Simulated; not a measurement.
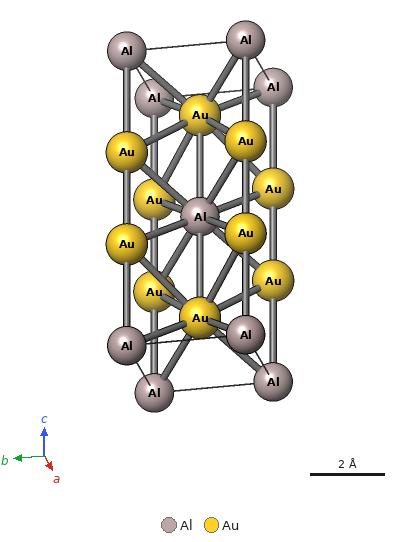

*The structure as given in the input (ball-and-stick view of the cell 2 times as large as that of the calculation, set on its symmetry axes, seen at an oblique angle). An atom can appear more than once, as a periodic image.*

## Single-point calculation, with input and output: AlAu2

System: AlAu2 (I4/mmm, 3 atoms in the cell).
Method: DFT PBE, spin-orbit coupling, plane waves, PAW.

The structure derives from a Materials Project entry. It belongs to a series of runs on one base structure; here: volume × 0.96, atoms carried along.

### The input
```yaml
crystal:
  lattice:
    - [-1.648923982, 1.648923982, 4.3396218043]
    - [1.648923982, -1.648923982, 4.3396218043]
    - [1.648923982, 1.648923982, -4.3396218043]
  atoms:
    - { symbol: Al, position: [0.0, 0.0, 0.0] }
    - { symbol: Au, position: [0.6562728, 0.6562728, 0.0] }
    - { symbol: Au, position: [0.3437272, 0.3437272, 0.0] }
basis:
  ecutwfc: 420
  ecutrho_ratio: 4
kpoints:
  mp_grid: { grid: [8, 8, 8] }
hamiltonian:
  xc: pbe
scf:
  occupations: { method: gaussian, width: 0.05 }
output:
  forces: true
  stress: true
  eigenvalues: true
  populations: true
  topological_invariants: true
magnetization:
  noncollinear: true
  spin_orbit: true
```

Run on 4 threads of Intel Xeon @ 2.50GHz (Skylake/Cascade Lake), 32 GiB of memory available, shared host.

Run as:
```bash
dft run input.yaml --threads 4 --pin off --max-ram 9216MiB --backend cpu --events-out ev --progress --plain --runs-dir out
```

### Log
```
basis.fft_grid_basis auto: the FFT boxes are laid along the combinations [[1, 0, 1], [0, 1, 1], [0, 0, 1]] of the cell's own vectors, 3.298, 3.298 and 4.926 Å long. The dense box has 24×24×36 points. Along the cell's own vectors, as sized, it would have 36×36×36, 2.25 times as many. Of the 16 symmetry operations that the crystal satisfies within crystal.symmetry.tolerance (time reversal apart; of a slab, those that keep its plane) the dense box along the cell's own vectors carries 16, and the one as laid loses 12 of those. basis.fft_grid_basis: typed keeps the cell's own vectors: state it where this run's energies or levels are differenced outside the engine with another run's, or held beside a run that keeps those vectors.
band count auto-derived: 62 (N_el = 41.0; filled up to band 41; 50 without output.topological_invariants, output.pair_interaction, output.eigenstates.de_dk, output.active_space.bands or, under a hybrid functional, output.transmission)
Engine: dft, x86_64-unknown-linux-gnu
Pseudopotentials: kind: paw_fr
Pseudopotential: Al, paw_fr, valence charge 3, recommended cutoff 420 eV (normal), Al.paw#standard-fr
Pseudopotential: Au, paw_fr, valence charge 19, recommended cutoff 420 eV (normal), Au.paw#standard-fr
Functional definition: PBE
  parameter kappa = 0.804
  parameter beta = 0.06672455060314922
  exchange = pbe_x(kappa = kappa, mu = beta*pi^2/3)
  correlation = pbe_c(beta = beta)
non-collinear run that drives no moment, with spin-orbit: no starting moment large enough to seed its density (crystal.atoms[].spin), no starting occupations that ask for one, no magnetisation constraint and no magnetic field, so the semilocal B_xc is pinned to zero
Crystal: 3 atoms, lattice volume = 47.197 Å³
Basis set: ecut = 420 eV, 931 PW (Γ), FFT grids on a1+a3, a2+a3, a3, exchange–correlation on 48×48×72 points (8 copies of the dense FFT grid, shifted against one another)
Bands: 62, of which v1, the nominal top of the filled ones, is band 41 counted from 1 (40 counted from 0)
Symmetry: 16 space group operations + 16 with time reversal
Magnetic group: BNS 139.532 (UNI 1192), of the structure as read, at distance tolerance 3.6e-5 Å
k-points: 59 of 512
Projection manifold: j_resolved (fully-relativistic pseudo-atomic orbitals)
Non-local potential: Al, projectors of the file, l = 0: 2, l = 1: 4, l = 2: 2
Non-local potential: Au, projectors of the file, l = 0: 3, l = 1: 4, l = 2: 4, l = 3: 2
PAW form: soft (Blöchl's): semilocal exchange-correlation on the pseudo side does not see the compensation charge
PAW one-centre angular grid: Al, 110 points (default); XC on 64 Gauss nodes
PAW one-centre angular grid: Au, 590 points (default); XC on 64 Gauss nodes
Initial density: superposition of atomic densities (chi_scale 0.1, normalization cell, long waves kept (reshape's long-wave potential 0.00 eV rms))
Initial wavefunctions: pseudopotential atomic-orbital guess
Functional: x = pbe(κ = 0.804, μ = 0.2195149727645171), c = pbe(β = 0.06672455060314922)
SCF iter   1: F=—  HF=-26913.828181 eV  |F-HF|=—  |Δ(HF+E_count)|=         —  Δρ=1.02e-1  dr2=7.06e0  dr2_m=0.00e0 (ungated)  ethr=3.10e-3  |M|=0.00e0 ∫|m|=0.00e0 μB  |m|>n=0.0e0 m-floor=0.0e0 τ_xc=0.0e0  β_m=0.30  ⟨swp⟩=6.1  Hψ=8055  notcnv=0  defer=332
preconditioner: auto → Kerker (q_TF=auto, 2.665 Å⁻¹)  [metal: Δε(μ)=0.035 eV  Ē_g=13.068 eV  σ=0.050 eV  W_gap=0.36  n_scr=10 (ndim 8)  ℏωp=27.0 eV  f_vac=0.000  D(μ)=1.89/eV (n_scr^D=10)]
spin=Noncollinear: Kerker preconditioning applied to the charge; magnetization (m_x, m_y, m_z) channels mix plain (no charge-response kernel on spin).
SCF iter   2: F=—  HF=-26912.729696 eV  |F-HF|=—  |Δ(HF+E_count)|=    1.10e0  Δρ=6.35e-2  dr2=2.80e0  dr2_m=0.00e0 (ungated)  ethr=3.10e-3  |M|=0.00e0 ∫|m|=0.00e0 μB  |m|>n=0.0e0 m-floor=0.0e0 τ_xc=0.0e0  β_m=0.53  ⟨swp⟩=3.0  Hψ=2957  notcnv=0  defer=892
preconditioner: auto → none  [insulator: Δε(μ)=0.122 eV  Ē_g=13.389 eV  σ=0.050 eV  W_gap=0.74  n_scr=10 (ndim 8)  ℏωp=27.0 eV  f_vac=0.000  D(μ)=1.50/eV (n_scr^D=10)  ε∞_Penn≈5.1]
SCF iter   3: F=—  HF=-26912.009589 eV  |F-HF|=—  |Δ(HF+E_count)|=   7.20e-1  Δρ=1.11e-2  dr2=4.83e-2  dr2_m=0.00e0 (ungated)  ethr=3.10e-3  |M|=0.00e0 ∫|m|=0.00e0 μB  |m|>n=0.0e0 m-floor=0.0e0 τ_xc=0.0e0  β_m=0.58  ⟨swp⟩=2.3  Hψ=2295  notcnv=0  defer=892
SCF iter   4: F=—  HF=-26912.011087 eV  |F-HF|=—  |Δ(HF+E_count)|=   1.50e-3  Δρ=4.59e-3  dr2=1.58e-2  dr2_m=0.00e0 (ungated)  ethr=1.18e-4  |M|=0.00e0 ∫|m|=0.00e0 μB  |m|>n=0.0e0 m-floor=0.0e0 τ_xc=0.0e0  β_m=0.53  ⟨swp⟩=2.8  Hψ=3396  notcnv=0  defer=894
SCF iter   5: F=—  HF=-26912.009002 eV  |F-HF|=—  |Δ(HF+E_count)|=   2.09e-3  Δρ=5.94e-4  dr2=1.40e-4  dr2_m=0.00e0 (ungated)  ethr=3.84e-5  |M|=0.00e0 ∫|m|=0.00e0 μB  |m|>n=0.0e0 m-floor=0.0e0 τ_xc=0.0e0  β_m=0.73  ⟨swp⟩=2.0  Hψ=2279  notcnv=0  defer=894
SCF iter   6: F=—  HF=-26912.009080 eV  |F-HF|=—  |Δ(HF+E_count)|=   7.75e-5  Δρ=2.47e-4  dr2=2.03e-5  dr2_m=0.00e0 (ungated)  ethr=3.42e-7  |M|=0.00e0 ∫|m|=0.00e0 μB  |m|>n=0.0e0 m-floor=0.0e0 τ_xc=0.0e0  β_m=0.73  ⟨swp⟩=2.3  Hψ=2430  notcnv=0  defer=894
SCF iter   7: F=—  HF=-26912.009083 eV  |F-HF|=—  |Δ(HF+E_count)|=   3.46e-6  Δρ=3.19e-5  dr2=5.40e-7  dr2_m=0.00e0 (ungated)  ethr=4.96e-8  |M|=0.00e0 ∫|m|=0.00e0 μB  |m|>n=0.0e0 m-floor=0.0e0 τ_xc=0.0e0  β_m=0.75  ⟨swp⟩=2.8  Hψ=2773  notcnv=0  defer=894
SCF iter   8: F=-26912.009083 eV  HF=-26912.009083 eV  |F-HF|=5.02e-8  |Δ(HF+E_count)|=   1.47e-7  Δρ=1.13e-5  dr2=7.23e-8  dr2_m=0.00e0 (ungated)  ethr=2.44e-10  |M|=0.00e0 ∫|m|=0.00e0 μB  |m|>n=0.0e0 m-floor=0.0e0 τ_xc=0.0e0  ⟨swp⟩=10.8  Hψ=9606  notcnv=0
Converged-ψ floor refinement (derivative, response, wavefunction or occupation consumer): ⟨swp⟩=7.1  Hψ=14177  notcnv=0
SCF 1 converged in 8 iterations: F = -26912.009083 eV  dr2 = 7.23e-8
  greatest PAW one-centre occupation: 1.000 electrons in one spin orbital (limit 2), on the Au atom at site 2 (counted from 0), in its partial waves of l = 0
SCF converged after 8 iterations
Magnetization: |M| = 0.0000 μB,  M = (+0.0000, +0.0000, +0.0000) μB
Absolute magnetization: 0.0000 μB (∫|m|)
  site 0: m = (+0.0000, +0.0000, +0.0000) μB, |m| = 0.0000 μB  (R = 1.11 Å)
  site 1: m = (+0.0000, +0.0000, +0.0000) μB, |m| = 0.0000 μB  (R = 1.11 Å)
  site 2: m = (+0.0000, +0.0000, +0.0000) μB, |m| = 0.0000 μB  (R = 1.11 Å)
Free energy (F): -26912.009083 eV
Harris-Foulkes:  -26912.009083 eV  (|F-HF|=5.02e-8)
Internal energy: -26912.007926 eV  (E = F + TS)
E sigma→0 (E₀):  -26912.008505 eV
Entropy (-TS):   -0.001157 eV (-0.386 meV/atom)
Fermi energy:    18.346956 eV
--- Per-component energies (eV) ---
  E_band       = -505.805856
  E_kinetic    = 1236.156186
  E_local      = -4303.273343  (includes V_loc(G=0)·N_el)
  E_nonlocal   = 126.888254
  E_hartree    = 1865.618277
  E_xc         = -499.874592
  E_vxc        = -585.100561  (∫ρ·V_xc dr)
  E_paw        = -19934.487444  (= ΣΔE_a)
  E_vpaw       = -711.738443  (= ΣTr[D̂ρ^β])
  E_aug_tail   = 0.002663  (compensation charges beyond the density's cutoff)
  E_ewald      = -5403.037927
  E_smearing   = -0.001157  (= −TS)
  E_closure    = -0.000000  (closes the sum)
  Σ components = -26912.009083   (vs F -26912.009083, Δ=0.00e0)
--- Forces (eV/Å), atoms counted from 1 ---
  atom   1  Al     0.00000000     0.00000000     0.00000000
  atom   2  Au     0.00000000     0.00000000     0.05920720
  atom   3  Au     0.00000000    -0.00000000    -0.05920720
  max |Σ_I F_I| component: 1.04e-17 eV/Å
--- Stress (GPa, compression-positive) ---
        8.722953      -0.000000       0.000000
       -0.000000       8.722953       0.000000
        0.000000       0.000000      11.369617
  P = ⅓ Tr σ = 9.6052 GPa (96.052 kbar)
--- Band table (eV; the first three rows and the last of 59) ---
  k-point 0: bands = ["-87.7825", "-87.7825", "-87.7672", "-87.7672", "-51.5460", "-51.5460", "-51.4950", "-51.4950", "-35.0997", "-35.0997", "-35.0139", "-35.0139", "-34.9279", "-34.9279", "-34.9024", "-34.9024", "7.1079", "7.1079", "11.2306", "11.2306", "11.5941", "11.5941", "12.2621", "12.2621", "12.3034", "12.3034", "13.1553", "13.1553", "13.5869", "13.5869", "13.6725", "13.6725", "13.7116", "13.7116", "14.0384", "14.0384", "15.0507", "15.0507", "17.1796", "17.1796", "19.6843", "19.6843", "24.1799", "24.1799", "24.4230", "24.4230", "24.7076", "24.7076", "25.6792", "25.6792", "25.8053", "25.8053", "25.9092", "25.9092", "27.6426", "27.6426", "32.8774", "32.8774", "33.8835", "33.8835", "34.2246", "34.2246"]
  k-point 1: bands = ["-87.7817", "-87.7817", "-87.7678", "-87.7678", "-51.5442", "-51.5442", "-51.4983", "-51.4983", "-35.0961", "-35.0961", "-35.0139", "-35.0139", "-34.9385", "-34.9385", "-34.9060", "-34.9060", "7.6003", "7.6003", "11.4611", "11.4611", "11.7047", "11.7047", "12.0752", "12.0752", "12.2416", "12.2416", "12.6874", "12.6874", "13.2286", "13.2286", "13.7932", "13.7932", "13.9463", "13.9463", "14.2176", "14.2176", "15.0047", "15.0047", "18.0308", "18.0308", "19.9430", "19.9430", "22.1064", "22.1064", "23.0089", "23.0089", "23.0463", "23.0463", "24.4017", "24.4017", "27.6345", "27.6345", "28.1927", "28.1927", "30.7002", "30.7002", "31.1600", "31.1600", "33.1693", "33.1693", "35.0055", "35.0055"]
  k-point 2: bands = ["-87.7796", "-87.7796", "-87.7693", "-87.7693", "-51.5396", "-51.5396", "-51.5062", "-51.5062", "-35.0891", "-35.0891", "-35.0074", "-35.0074", "-34.9697", "-34.9697", "-34.9137", "-34.9137", "8.8736", "8.8736", "11.4575", "11.4575", "11.7591", "11.7591", "12.0090", "12.0090", "12.2395", "12.2395", "12.6613", "12.6613", "13.0742", "13.0742", "13.4571", "13.4571", "13.9118", "13.9118", "14.5028", "14.5028", "15.2691", "15.2691", "19.2725", "19.2725", "20.6679", "20.6679", "20.8457", "20.8457", "21.5357", "21.5357", "21.7067", "21.7067", "22.3970", "22.3970", "26.1236", "26.1236", "30.1187", "30.1187", "30.6665", "30.6665", "31.7891", "31.7891", "34.1411", "34.1411", "34.2774", "34.2774"]
  k-point 58: bands = ["-87.7773", "-87.7773", "-87.7724", "-87.7724", "-51.5300", "-51.5300", "-51.5111", "-51.5111", "-35.0286", "-35.0286", "-35.0027", "-35.0027", "-35.0006", "-35.0006", "-34.9130", "-34.9130", "9.0668", "9.0668", "9.5785", "9.5785", "11.2144", "11.2144", "11.2568", "11.2568", "12.0383", "12.0383", "12.2230", "12.2230", "13.4013", "13.4013", "14.1586", "14.1586", "14.4699", "14.4699", "14.6756", "14.6756", "15.5160", "15.5160", "15.7440", "15.7440", "20.6884", "20.6884", "21.6032", "21.6032", "25.1778", "25.1778", "25.5678", "25.5678", "25.9519", "25.9519", "29.1519", "29.1519", "29.8933", "29.8933", "29.9344", "29.9344", "32.1431", "32.1431", "32.9181", "32.9181", "33.5599", "33.5599"]
--- Löwdin populations: 3 sites ---
  site symbol       q [e]
     0     Al      3.6059
     1     Au     18.4960
     2     Au     18.4960
  spilling = 0.009806 (of n_electrons = 41.000000)
--- Topological invariants of the lowest 41 bands, as many as the electrons (of this functional, at the state reached) ---
  no Z2 indices: the filled and the empty bands touch
  bands 41 and 42 are not found separated in these cells of the mesh, within one of each symmetry-equivalent set of those that the search began with, neighbours on one line: 144
    smallest gap kept 0 eV, known to 1.2e-3 eV, at k = (0.3750, 0.5000, 0.3750) in reciprocal vectors, cells: 144
  smallest direct gap kept (no minimum is searched for): 0 eV, known to 1.2e-3 eV, at k = (0.0000, 0.0000, 0.0000) in reciprocal vectors
  plane       ν
  k1 = 0      –   in a cell that reaches it, or an image of one, bands 41 and 42 touch: smallest gap kept 0 eV, known to 1.2e-3 eV, at k = (0.0000, 0.0000, 0.0000) in reciprocal vectors
  k1 = 1/2    –   in a cell that reaches it, or an image of one, bands 41 and 42 touch: smallest gap kept 0 eV, known to 1.2e-3 eV, at k = (0.0000, 0.5000, 0.0000) in reciprocal vectors
  k2 = 0      –   in a cell that reaches it, or an image of one, bands 41 and 42 touch: smallest gap kept 0 eV, known to 1.2e-3 eV, at k = (0.0000, 0.0000, 0.0000) in reciprocal vectors
  k2 = 1/2    –   in a cell that reaches it, or an image of one, bands 41 and 42 touch: smallest gap kept 0 eV, known to 1.2e-3 eV, at k = (0.0000, 0.5000, 0.0000) in reciprocal vectors
  k3 = 0      –   in a cell that reaches it, or an image of one, bands 41 and 42 touch: smallest gap kept 0 eV, known to 1.2e-3 eV, at k = (0.0000, 0.0000, 0.0000) in reciprocal vectors
  k3 = 1/2    –   in a cell that reaches it, or an image of one, bands 41 and 42 touch: smallest gap kept 0 eV, known to 1.2e-3 eV, at k = (0.0000, 0.0000, 0.5000) in reciprocal vectors
```

### Summary

- outcome: converged
- space group (tolerance 0.01 Å): I4/mmm (139)
- electrons treated: 41
- free energy: −26912.0091 eV
- Fermi energy: 18.347 eV
- gap on the k-point mesh: none (metallic)
- net moment of the cell: 0.00 μB
- integrated absolute moment: 0.00 μB
- pressure: 9.61 GPa
- largest force (length of the vector): 0.059 eV/Å
- wall time: 10 s (CPU time 36 s)
- peak memory: 0.69 GiB

### Remarks

The cell is under a pressure of 9.6 GPa at this level, so it is not at its equilibrium volume.
